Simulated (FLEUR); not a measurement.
**A series of single points on Lu**

System: Lu (2 atoms in the cell).
Method: Kohn-Sham DFT of a periodic cell, BLYP, all-electron, no spin polarisation (FLEUR MaX-R8.1 (later development tree)).

The 5 runs differ only in the geometry, by an even scaling of the cell at fixed fractional positions. The structure derives from an entry of the Crystallography Open Database.

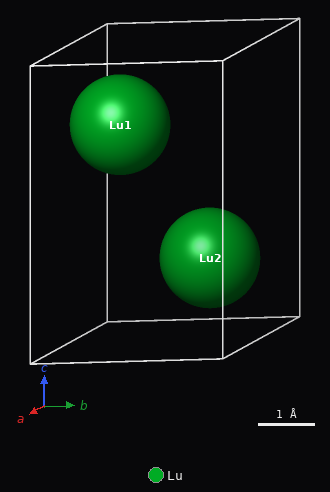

Figure 1. The structure of run 3 (spheres-only view of the cell of the calculation, seen slightly off an axis; atoms are numbered from 1 in the order of the input).

### Input of run 3
```
<?xml version="1.0" encoding="UTF-8" standalone="no"?>
<fleurInput fleurInputVersion="0.39">
   <comment>
      Lu                                                                                                  
   </comment>
   <calculationSetup>
      <cutoffs Kmax="4.1" Gmax="12.7" GmaxXC="12.7" numbands="0"/>
      <scfLoop itmax="60" minDistance="0.00001" maxIterBroyd="15" imix="Anderson" alpha="0.05" precondParam="0.0" spinf="2.0" sdNocoIR="T"/>
      <coreElectrons ctail="T" frcor="F" kcrel="0" coretail_lmax="0"/>
      <xcFunctional name="LibXC" relativisticCorrections="F">
         <LibXCName exchange="gga_x_b88" correlation="gga_c_lyp"/>
      </xcFunctional>
      <magnetism jspins="1"/>
      <soc l_soc="F" theta="0.0" phi="0.0" spav="F"/>
      <expertModes spex="0" secvar="F"/>
      <geometryOptimization l_f="F" forcealpha="1.0" forcemix="BFGS" epsdisp="0.00001" epsforce="0.00001"/>
      <ldaU l_linMix="F" mixParam="0.05" spinf="1.0"/>
   </calculationSetup>
   <cell>
      <bzIntegration valenceElectrons="50.0" mode="hist" fermiSmearingEnergy="0.00183747">
         <kPointListSelection listName="default-1"/>
         <!-- k-points included here -->
         <xi:include xmlns:xi="http://www.w3.org/2001/XInclude" href="kpts.xml"> </xi:include>
      </bzIntegration>
      <!-- symmetry operations included here -->
      <xi:include xmlns:xi="http://www.w3.org/2001/XInclude" href="sym.xml"> </xi:include>
      <bulkLattice scale="1.0">
         <bravaisMatrix>
            <row-1>    6.6198995870862598     0.0000000000000000     0.0000000000000000</row-1>
            <row-2>   -3.3099497935431299     5.7330012129239813     0.0000000000000000</row-2>
            <row-3>    0.0000000000000000     0.0000000000000000    10.4896807450421399</row-3>
         </bravaisMatrix>
      </bulkLattice>
   </cell>
   <atomSpecies>
      <species name="Lutetium (Lu)" element="Lu" atomicNumber="71">
         <mtSphere radius="2.66" gridPoints="879" logIncrement="0.015"/>
         <atomicCutoffs lmax="11" lnonsphr="8"/>
         <electronConfig flipSpins="F">
            <coreConfig>(1s1/2) (2s1/2) (2p1/2) (2p3/2) (3s1/2) (3p1/2) (3p3/2) (4s1/2) (3d3/2) (3d5/2) (4p1/2) (4p3/2) (4d3/2) (4d5/2)</coreConfig>
            <valenceConfig>(5s1/2) (5p1/2) (5p3/2) (6s1/2) (4f5/2) (4f7/2) (5d3/2) (5d5/2)</valenceConfig>
            <stateOccupation state="(5d3/2)" spinUp="0.200000" spinDown="0.200000"/>
            <stateOccupation state="(5d5/2)" spinUp="0.300000" spinDown="0.300000"/>
         </electronConfig>
         <energyParameters s="6" p="6" d="5" f="4"/>
         <lo type="SCLO" l="0" n="5" eDeriv="0"/>
         <lo type="SCLO" l="1" n="5" eDeriv="0"/>
         <lo type="SCLO" l="2" n="5" eDeriv="2"/>
         <lo type="SCLO" l="3" n="4" eDeriv="2"/>
      </species>
   </atomSpecies>
   <atomGroups>
      <atomGroup species="Lutetium (Lu)">
         <relPos label="                   1">-1.000/3.000 1.000/3.000 -1.000/4.000</relPos>
         <relPos label="                   2">1.000/3.000 -1.000/3.000 1.000/4.000</relPos>
         <force calculate="T" relaxXYZ="TTT"/>
      </atomGroup>
   </atomGroups>
   <output dos="F" band="F" slice="F">
      <checks vchk="F" cdinf="F"/>
      <bandDOS minEnergy="-.5*Htr" maxEnergy="0.5*Htr" sigma="0.015" storeEVData="T"/>
      <vacuumDOS vacdos="F" integ="F" star="F" nstars="0" locx1="0.0" locy1="0.0" locx2="0.0" locy2="0.0" nstm="0" tworkf="0.0"/>
      <unfoldingBand unfoldBand="F" supercellX="1" supercellY="1" supercellZ="1"/>
      <plotting iplot="0" polar="F">
         <plot TwoD="T" vec1="  1.0  0.0  0.0" vec2="  0.0  1.0  0.0" vec3="  0.0  0.0  1.0" zero="  0.0  0.0  0.0" file="plot"/>
      </plotting>
      <chargeDensitySlicing numkpt="0" minEigenval="0.0" maxEigenval="0.0" nnne="0" pallst="F"/>
      <specialOutput eonly="F"/>
      <moessbauerParams electricFieldGradient="T" isomerShift="T" coreHyperfine="T" valenceHyperfine="T"/>
      <magneticCircularDichroism mcd="F" energyLo="-10.0" energyUp="0.0"/>
   </output>
  <!-- We include the file relax.xml here to enable relaxations (see documentation) -->
  <xi:include xmlns:xi="http://www.w3.org/2001/XInclude" href="relax.xml"> <xi:fallback/> </xi:include>
</fleurInput>
```

Lattice vectors (Å) and fractional positions of run 3:
```
   3.503100    0.000000    0.000000
  -1.751550    3.033774    0.000000
   0.000000    0.000000    5.550900
Lu  0.666667  0.333333  0.750000
Lu  0.333333  0.666667  0.250000
```

Run 4 has the same physical settings and fractional positions; its lattice vectors (Å) are:
```
   3.549199    0.000000    0.000000
  -1.774599    3.073696    0.000000
   0.000000    0.000000    5.623947
```

### Results, with one run withheld

| run | volume per atom (Å³) | free energy per atom, from the lowest run given (meV) |
| --- | --- | --- |
| 1 | 27.727 | 20.69 |
| 2 | 28.317 | 9.72 |
| 3 | 29.496 | 0.00 |
| 4 | 30.676 | ? |
| 5 | 31.266 | 10.16 |

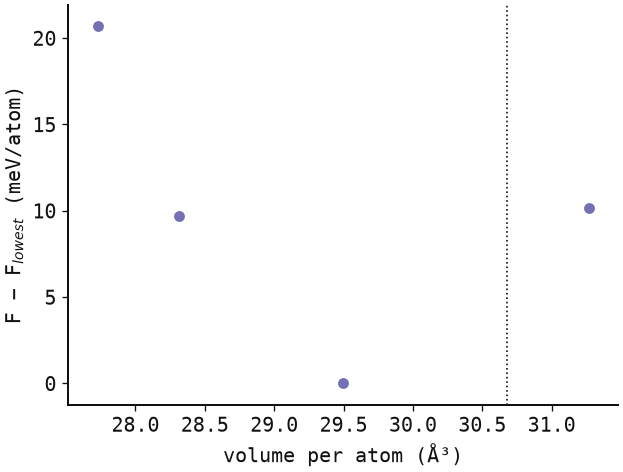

Figure 2. Free energy per atom of the runs given; the dotted line marks run 4.

What should run 4 give?

A quadratic polynomial in V^(−2/3) (the Birch–Murnaghan form), fitted to the 4 runs given, misses them by at most 0.03 meV per atom. With x = V^(−2/3) − 0.10558 Å⁻², it reads F = 1.3153 + 2320.7 x + 8.6214e+05 x² (meV per atom). At run 4 it gives 3.88 meV per atom, and the run itself gives 3.83. The fit has its minimum at 29.716 Å³ per atom, where V d²F/dV² gives 44.9 GPa. Cell shape and fractional positions are held, so this is the stiffness under even scaling; the relaxed bulk modulus wasn't computed.

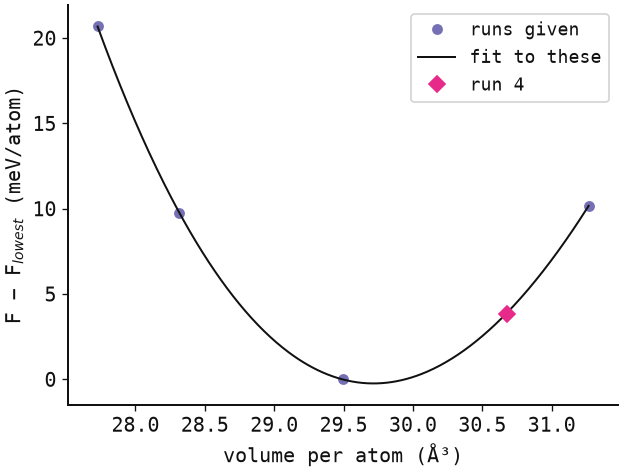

Figure 3. The fit and the withheld run.

### Output (run 4)
```
Welcome to FLEUR        (www.flapw.de)
      MaX-Release 8.1          (www.max-centre.eu)
 func_ids         131         106         131         106
The functional 'Becke 88' is an exchange functional, it belongs to the 'GGA' family and is defined in the reference(s):
[1] A. D. Becke.,  Phys. Rev. A 38, 3098 (1988)
The functional 'Lee, Yang & Parr' is a correlation functional, it belongs to the 'GGA' family and is defined in the reference(s):
[1] C. Lee, W. Yang, and R. G. Parr.,  Phys. Rev. B 37, 785 (1988)
[2] B. Miehlich, A. Savin, H. Stoll, and H. Preuss.,  Chem. Phys. Lett. 157, 200 (1989)
 Using same functional for VXC and EXC

 ========== k-point set info ==========
 Selected k-point list: default-1
 k-point list type: mesh
 9 x 9 x 5
 Number of k points: 36

 ------------Calculation Setup---------------------------
 Number of MPI-tasks      :            1
 Number of PE/node        :            1
 Number of OMP-threads    :            1
 Most efficient MPI parallelization for:
           1           2           3           4           6           9          12          18          36
 Additional eigenvalue parallelization possible
 Number of basis functions:          550
 Approximate size of matrices (H+S) per k-point:         0.005 GB
 --------------------------------------------------------

 Iteration:     1   Distance:      38.42903454 me/bohr^3

 Iteration:     2   Distance:      36.43779106 me/bohr^3

 Iteration:     3   Distance:       3.53625731 me/bohr^3

 Iteration:     4   Distance:       0.85200575 me/bohr^3

 Iteration:     5   Distance:       0.61562016 me/bohr^3

 Iteration:     6   Distance:       0.14498586 me/bohr^3

 Iteration:     7   Distance:       0.01683466 me/bohr^3

 Iteration:     8   Distance:       0.01575767 me/bohr^3

 Iteration:     9   Distance:       0.00171331 me/bohr^3

 Iteration:    10   Distance:       0.00101567 me/bohr^3

 Iteration:    11   Distance:       0.00021932 me/bohr^3

 Iteration:    12   Distance:       0.00004809 me/bohr^3

 Iteration:    13   Distance:       0.00002849 me/bohr^3

 Iteration:    14   Distance:       0.00000514 me/bohr^3

 ********************************************************************
 Run finished successfully
 Stop message:
   all done
 ********************************************************************
```

Wall times with 2 atoms in the input: BLYP equation of state (4 runs), 35 to 41 s each; BLYP band structure, 43 s. They ran on one thread of Arm Neoverse V2. Launch command of the longest: `inpgen -f crystal.txt -profile fastHighL; fleur_MPI; fleur_MPI (bands)`. The times give a sense of scale, and aren't a controlled comparison. The hosts were shared, so the times are rough.
